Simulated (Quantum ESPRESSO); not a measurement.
# Angle-resolved view of bilayer T-SnS2

Wanted: the bands by layer, the work function or ionisation potential, and valence spectra of bilayer T-SnS2.

Main program and level: Quantum ESPRESSO 7.5; DFT, PBEsol, plane waves, ultrasoft GBRV pseudopotentials, scalar-relativistic, in the first sound run; inputs show where later runs differ.

### Step 1. Starting point

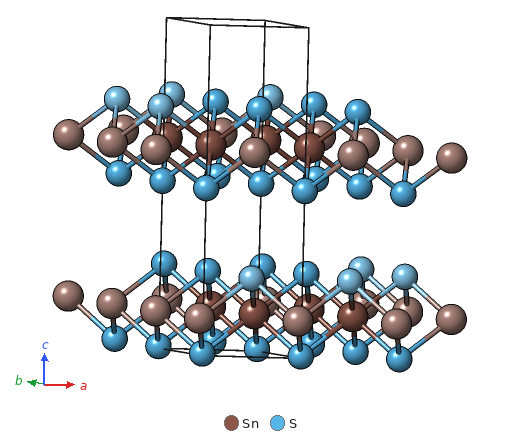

The cell as given, slightly off an axis (tin brown, sulfur blue). 2×2×1 cells are drawn. Some periodic images of atoms are drawn too.

### Step 2. The crystal that the slab is cut from

The crystal itself, as given and without relaxation, is the reference for what the surface changes.

Contents of scf.in:

```
&control
  calculation = 'scf'
  prefix = 'pes'
  outdir = './tmp'
  pseudo_dir = './pp'
  tprnfor = .true.
  tstress = .true.
/
&system
  ibrav = 0
  nat = 6
  ntyp = 2
  ecutwfc = 40.0
  ecutrho = 200.0
  occupations = 'smearing'
  nbnd = 30
  smearing = 'fd'
  degauss = 0.00147
/
&electrons
  conv_thr = 6e-09
  mixing_beta = 0.5
  electron_maxstep = 120
/
ATOMIC_SPECIES
Sn 118.7100 sn_pbesol_v1.4.uspp.F.UPF
S 32.0600 s_pbesol_v1.4.uspp.F.UPF
CELL_PARAMETERS angstrom
 3.675846880 0.000000000 0.000000000
 -1.837923440 3.183376779 0.000000000
 0.000000000 0.000000000 12.338948620
ATOMIC_POSITIONS crystal
Sn 0.666666667 0.333333333 0.125010070
Sn 0.333333333 0.666666667 0.625010070
S 0.000000000 0.000000000 0.506587810
S 0.000000000 0.000000000 0.006587810
S 0.333333333 0.666666667 0.243404120
S 0.666666667 0.333333333 0.743404120
K_POINTS automatic
6 6 2 0 0 0
```

Command:

```sh
> OMP_NUM_THREADS=1 mpirun -n 8 pw.x -nk 8 -in scf.in > scf.out
```

Log:

```text
Program PWSCF v.7.5 starts

     This program is part of the open-source Quantum ESPRESSO suite
     for quantum simulation of materials; please cite
         "P. Giannozzi et al., J. Phys.:Condens. Matter 21 395502 (2009);
         "P. Giannozzi et al., J. Phys.:Condens. Matter 29 465901 (2017);
         "P. Giannozzi et al., J. Chem. Phys. 152 154105 (2020);
          URL
     in publications or presentations arising from this work. More details at

     Parallel version (MPI & OpenMP), running on       8 processor cores
     Number of MPI processes:                 8
     Threads/MPI process:                     1

     MPI processes distributed on     1 nodes
     560669 MiB available memory on the printing compute node when the environment starts

     Current dimensions of program PWSCF are:
     Max number of different atomic species (ntypx) = 10
     Max number of k-points (npk) =  40000
     Max angular momentum in pseudopotentials (lmaxx) =  4
     Message from routine setup:
     using ibrav=0 with symmetry is DISCOURAGED, use correct ibrav instead

     K-points division:     npool     =       8
     Subspace diagonalization in iterative solution of the eigenvalue problem:
     a serial algorithm will be used

     G-vector sticks info
     --------------------
     sticks:   dense  smooth     PW     G-vecs:    dense   smooth      PW
     Sum         673     517    163                46569    33105    5529

     Using Slab Decomposition

     bravais-lattice index     =            0
     lattice parameter (alat)  =       6.9463  a.u.
     unit-cell volume          =     974.3617 (a.u.)^3
     number of atoms/cell      =            6
     number of atomic types    =            2
     number of electrons       =        52.00
     number of Kohn-Sham states=           30
     kinetic-energy cutoff     =      40.0000  Ry
     charge density cutoff     =     200.0000  Ry
     scf convergence threshold =      6.0E-09
     mixing beta               =       0.5000
     number of iterations used =            8  plain     mixing
     Exchange-correlation= SLA  PW   PSX  PSC
                           (   1   4  10   8   0   0   0)

     celldm(1)=   6.946344  celldm(2)=   0.000000  celldm(3)=   0.000000
     celldm(4)=   0.000000  celldm(5)=   0.000000  celldm(6)=   0.000000

     crystal axes: (cart. coord. in units of alat)
               a(1) = (   1.000000   0.000000   0.000000 )
               a(2) = (  -0.500000   0.866025   0.000000 )
               a(3) = (   0.000000   0.000000   3.356763 )

     reciprocal axes: (cart. coord. in units 2 pi/alat)
               b(1) = (  1.000000  0.577350 -0.000000 )
               b(2) = (  0.000000  1.154701  0.000000 )
               b(3) = (  0.000000 -0.000000  0.297906 )

     PseudoPot. # 1 for Sn read from file:
     ./pp/sn_pbesol_v1.4.uspp.F.UPF
     Pseudo is Ultrasoft + core correction, Zval = 14.0
     Generated by new atomic code, or converted to UPF format
     Using radial grid of  891 points,  6 beta functions with:
                l(1) =   0
                l(2) =   0
                l(3) =   1
                l(4) =   1
                l(5) =   2
                l(6) =   2
     Q(r) pseudized with  8 coefficients,  rinner =    1.350   1.350   1.350
                                                       1.350   1.350

     PseudoPot. # 2 for S  read from file:
     ./pp/s_pbesol_v1.4.uspp.F.UPF
     Pseudo is Ultrasoft + core correction, Zval =  6.0
     Generated by new atomic code, or converted to UPF format
     Using radial grid of  907 points,  6 beta functions with:
                l(1) =   0
                l(2) =   0
                l(3) =   1
                l(4) =   1
                l(5) =   2
                l(6) =   2
     Q(r) pseudized with  8 coefficients,  rinner =    1.300   1.300   1.300
                                                       1.300   1.300

     atomic species   valence    mass     pseudopotential
     Sn               14.00   118.71000     Sn( 1.00)
     S                 6.00    32.06000     S ( 1.00)

     12 Sym. Ops. (no inversion) found ( 6 have fractional translation)

   Cartesian axes

     site n.     atom                  positions (alat units)
         1        Sn     tau(   1) = (   0.5000000   0.2886751   0.4196292  )
         2        Sn     tau(   2) = (  -0.0000000   0.5773503   2.0980110  )
         3        S      tau(   3) = (   0.0000000   0.0000000   1.7004955  )
         4        S      tau(   4) = (   0.0000000   0.0000000   0.0221137  )
         5        S      tau(   5) = (  -0.0000000   0.5773503   0.8170501  )
         6        S      tau(   6) = (   0.5000000   0.2886751   2.4954318  )

     number of k points=    14  Fermi-Dirac smearing, width (Ry)=  0.0015
                       cart. coord. in units 2pi/alat
        k(    1) = (   0.0000000   0.0000000   0.0000000), wk =   0.0277778
        k(    2) = (   0.0000000   0.0000000  -0.1489530), wk =   0.0277778
        k(    3) = (   0.0000000   0.1924501   0.0000000), wk =   0.1666667
        k(    4) = (   0.0000000   0.1924501  -0.1489530), wk =   0.1666667
        k(    5) = (   0.0000000   0.3849002   0.0000000), wk =   0.1666667
        k(    6) = (   0.0000000   0.3849002  -0.1489530), wk =   0.1666667
        k(    7) = (   0.0000000  -0.5773503   0.0000000), wk =   0.0833333
        k(    8) = (   0.0000000  -0.5773503  -0.1489530), wk =   0.0833333
        k(    9) = (   0.1666667   0.2886751   0.0000000), wk =   0.1666667
        k(   10) = (   0.1666667   0.2886751  -0.1489530), wk =   0.1666667
        k(   11) = (   0.1666667   0.4811252   0.0000000), wk =   0.3333333
        k(   12) = (   0.1666667   0.4811252  -0.1489530), wk =   0.3333333
        k(   13) = (   0.3333333   0.5773503   0.0000000), wk =   0.0555556
        k(   14) = (   0.3333333   0.5773503  -0.1489530), wk =   0.0555556

     Dense  grid:    46569 G-vectors     FFT dimensions: (  32,  32, 108)

     Smooth grid:    33105 G-vectors     FFT dimensions: (  27,  27,  96)

     Estimated max dynamical RAM per process >      61.29 MB

     Estimated total dynamical RAM >     410.73 MB

     Initial potential from superposition of free atoms

     starting charge      49.9998, renormalised to      52.0000
     Starting wfcs are   34 randomized atomic wfcs

     total cpu time spent up to now is        0.6 secs

     per-process dynamical memory:    52.7 Mb

     Self-consistent Calculation

     iteration #  1     ecut=    40.00 Ry     beta= 0.50
     Davidson diagonalization with overlap
     ethr =  1.00E-02,  avg # of iterations =  3.0

[...]
ethr =  7.02E-06,  avg # of iterations =  5.3

     total cpu time spent up to now is        3.1 secs

     total energy              =    -414.04372023 Ry
     estimated scf accuracy    <       0.00165681 Ry

     iteration #  6     ecut=    40.00 Ry     beta= 0.50
     Davidson diagonalization with overlap
     ethr =  3.19E-06,  avg # of iterations =  2.1

     total cpu time spent up to now is        3.5 secs

     total energy              =    -414.04413861 Ry
     estimated scf accuracy    <       0.00002347 Ry

     iteration #  7     ecut=    40.00 Ry     beta= 0.50
     Davidson diagonalization with overlap
     ethr =  4.51E-08,  avg # of iterations =  7.4

     total cpu time spent up to now is        4.3 secs

     total energy              =    -414.04416942 Ry
     estimated scf accuracy    <       0.00006317 Ry

     iteration #  8     ecut=    40.00 Ry     beta= 0.50
     Davidson diagonalization with overlap
     ethr =  4.51E-08,  avg # of iterations =  2.0

     total cpu time spent up to now is        4.7 secs

     total energy              =    -414.04416615 Ry
     estimated scf accuracy    <       0.00001625 Ry

     iteration #  9     ecut=    40.00 Ry     beta= 0.50
     Davidson diagonalization with overlap
     ethr =  3.13E-08,  avg # of iterations =  3.4

     total cpu time spent up to now is        5.2 secs

     total energy              =    -414.04417058 Ry
     estimated scf accuracy    <       0.00000007 Ry

     iteration # 10     ecut=    40.00 Ry     beta= 0.50
     Davidson diagonalization with overlap
     ethr =  1.37E-10,  avg # of iterations =  9.7

     total cpu time spent up to now is        6.4 secs

     total energy              =    -414.04417086 Ry
     estimated scf accuracy    <       0.00000142 Ry

     iteration # 11     ecut=    40.00 Ry     beta= 0.50
     Davidson diagonalization with overlap
     ethr =  1.37E-10,  avg # of iterations =  4.2

     total cpu time spent up to now is        6.9 secs

     total energy              =    -414.04417100 Ry
     estimated scf accuracy    <       0.00000007 Ry

     iteration # 12     ecut=    40.00 Ry     beta= 0.50
     Davidson diagonalization with overlap
     ethr =  1.37E-10,  avg # of iterations =  3.0

     total cpu time spent up to now is        7.3 secs

     End of self-consistent calculation

          k = 0.0000 0.0000 0.0000 (  4145 PWs)   bands (ev):

   -15.1950 -15.1950 -15.1950 -15.1950 -15.1555 -15.1554 -15.1282 -15.1282
   -15.1282 -15.1282  -8.0191  -7.9235  -6.2617  -6.0479   0.2663   0.9806
     4.0240   4.9393   4.9393   5.0018   5.0018   5.3233   5.3233   5.3971
     5.3971   5.4917   7.4499   8.4280   9.1259   9.2078

          k = 0.0000 0.0000-0.1490 (  4054 PWs)   bands (ev):

   -15.1950 -15.1950 -15.1950 -15.1950 -15.1555 -15.1555 -15.1282 -15.1282
   -15.1282 -15.1282  -7.9735  -7.9735  -6.1539  -6.1539   0.5865   0.5865
     4.7081   4.7081   4.9677   4.9677   4.9677   4.9677   5.3630   5.3630
     5.3630   5.3630   8.0279   8.0279   9.1658   9.1658

          k = 0.0000 0.1925 0.0000 (  4138 PWs)   bands (ev):

   -15.2122 -15.2122 -15.1814 -15.1814 -15.1454 -15.1453 -15.1354 -15.1354
   -15.1257 -15.1257  -7.7156  -7.6217  -6.0427  -5.8443   0.2528   0.6839
     3.1677   3.4563   4.1848   4.2575   4.3380   4.3929   4.5029   5.4089
     5.4907   5.5315   8.3417   8.4542   9.9443  10.2370

          k = 0.0000 0.1925-0.1490 (  4126 PWs)   bands (ev):

   -15.2122 -15.2122 -15.1814 -15.1814 -15.1453 -15.1453 -15.1354 -15.1354
   -15.1257 -15.1257  -7.6708  -7.6708  -5.9424  -5.9424   0.4606   0.4606
     3.2758   3.2758   4.2764   4.2764   4.2958   4.2958   5.0374   5.0374
     5.4720   5.4720   8.4096   8.4096  10.1202  10.1202

          k = 0.0000 0.3849 0.0000 (  4148 PWs)   bands (ev):

   -15.2518 -15.2518 -15.1668 -15.1667 -15.1569 -15.1568 -15.1129 -15.1129
   -15.1078 -15.1078  -6.8884  -6.8043  -5.6109  -5.4754  -0.5272  -0.4702
     1.6382   1.8262   3.1780   3.4536   3.5410   3.7804   4.6646   5.2338
     5.3654   5.4153   7.3924   7.6549  10.1690  10.5683

          k = 0.0000 0.3849-0.1490 (  4160 PWs)   bands (ev):

   -15.2518 -15.2518 -15.1667 -15.1667 -15.1569 -15.1569 -15.1129 -15.1129
[...]
5.3255   5.3255   7.5423   7.5423  10.3467  10.3467

          k = 0.0000-0.5774 0.0000 (  4150 PWs)   bands (ev):

[...]
5.2453   5.3279   6.8678   7.1585  10.0337  10.3133

          k = 0.0000-0.5774-0.1490 (  4152 PWs)   bands (ev):

[...]
5.2278   5.2278   7.0821   7.0821  10.1324  10.1324

          k = 0.1667 0.2887 0.0000 (  4171 PWs)   bands (ev):

[...]
4.8992   5.5373   8.2565   8.4585  10.9136  11.0825

          k = 0.1667 0.2887-0.1490 (  4176 PWs)   bands (ev):

[...]
5.3617   5.3617   8.3590   8.3590  10.8976  10.8977

          k = 0.1667 0.4811 0.0000 (  4172 PWs)   bands (ev):

[...]
5.1082   5.2541   7.8280   8.0258  10.9111  11.3661

          k = 0.1667 0.4811-0.1490 (  4172 PWs)   bands (ev):

[...]
-15.0970 -15.0970  -6.2000  -6.2000  -5.4291  -5.4291  -1.1501  -1.1501
     1.4489   1.4489   2.4612   2.4612   3.2746   3.2746   4.5766   4.5766
     5.2308   5.2308   7.9394   7.9394  11.1047  11.1047

          k = 0.3333 0.5774 0.0000 (  4191 PWs)   bands (ev):

   -15.2188 -15.2187 -15.2187 -15.2187 -15.1260 -15.1260 -15.1260 -15.1260
   -15.1057 -15.1057  -5.5924  -5.5868  -5.5868  -5.5822  -1.5125  -1.5125
     1.7316   1.8481   1.8481   2.0449   2.3613   2.3613   4.5178   4.8333
     4.8333   5.2185   8.2314   8.2314  11.1049  11.5238

          k = 0.3333 0.5774-0.1490 (  4164 PWs)   bands (ev):

   -15.2187 -15.2187 -15.2187 -15.2187 -15.1260 -15.1260 -15.1260 -15.1260
   -15.1057 -15.1057  -5.5873  -5.5873  -5.5868  -5.5868  -1.5128  -1.5128
     1.8748   1.8748   1.8830   1.8830   2.3110   2.3110   4.8691   4.8691
     4.8712   4.8712   8.1637   8.1637  11.6510  11.6929

     the Fermi energy is     6.3343 ev

!    total energy              =    -414.04417102 Ry
     estimated scf accuracy    <          5.3E-09 Ry
     smearing contrib. (-TS)   =      -0.00000000 Ry
     internal energy E=F+TS    =    -414.04417102 Ry

     The total energy is F=E-TS. E is the sum of the following terms:
     one-electron contribution =    -206.30789822 Ry
     hartree contribution      =     131.62984912 Ry
     xc contribution           =    -118.64871791 Ry
     ewald contribution        =    -220.71740401 Ry

     convergence has been achieved in  12 iterations

     Forces acting on atoms (cartesian axes, Ry/au):

     atom    1 type  1   force =     0.00000000    0.00000000    0.00002626
     atom    2 type  1   force =     0.00000000   -0.00000000    0.00002626
     atom    3 type  2   force =     0.00000000    0.00000000   -0.00168400
     atom    4 type  2   force =     0.00000000    0.00000000   -0.00168400
     atom    5 type  2   force =     0.00000000    0.00000000    0.00165774
     atom    6 type  2   force =     0.00000000    0.00000000    0.00165774

     Total force =     0.003342     Total SCF correction =     0.000205

     Computing stress (Cartesian axis) and pressure

          total   stress  (Ry/bohr**3)                   (kbar)     P=       -6.15
  -0.00006246  -0.00000000  -0.00000000           -9.19       -0.00       -0.00
   0.00000000  -0.00006246  -0.00000000            0.00       -9.19       -0.00
   0.00000000   0.00000000  -0.00000040            0.00        0.00       -0.06

     XML data file, charge density, pseudopotentials, collected wavefunctions

     Called by init_run:

     Called by electrons:

     Called by c_bands:

     Called by *egterg:

     Called by h_psi:
                                        0.00s GPU  (     126 calls)

     General routines

     Parallel routines

=------------------------------------------------------------------------------=
   JOB DONE.
=------------------------------------------------------------------------------=
```

The job ended after 8.4 s (8 MPI ranks of Arm Neoverse V2, shared host; 67 s of CPU time).

Numbers from this step:

| Quantity | Value |
| --- | --- |
| free energy | -5633.3579 eV |
| Fermi energy | 6.334 eV |
| pressure | -0.615 GPa |
| gap on the k-mesh | 1.331 eV |

At this level the gap is 1.33 eV on the k-mesh of the self-consistent run, which can miss the band edges.

[end of part 1 of 12]

[Logs are printed without paths, hosts, clocks, repeated set-up lines and the standing remarks that a program may print on its own settings, such as how far it seeks lower states.]

[Hosts, paths, dates, database ids (printed as entryN), source tags and the programs' standing remarks are cut or masked in the printed files.]

[Maps of the electrostatic potential energy from the unnamed code leave out the sawtooth potential of an applied field or a dipole correction, so their vacuum need not be flat; work functions include it.]
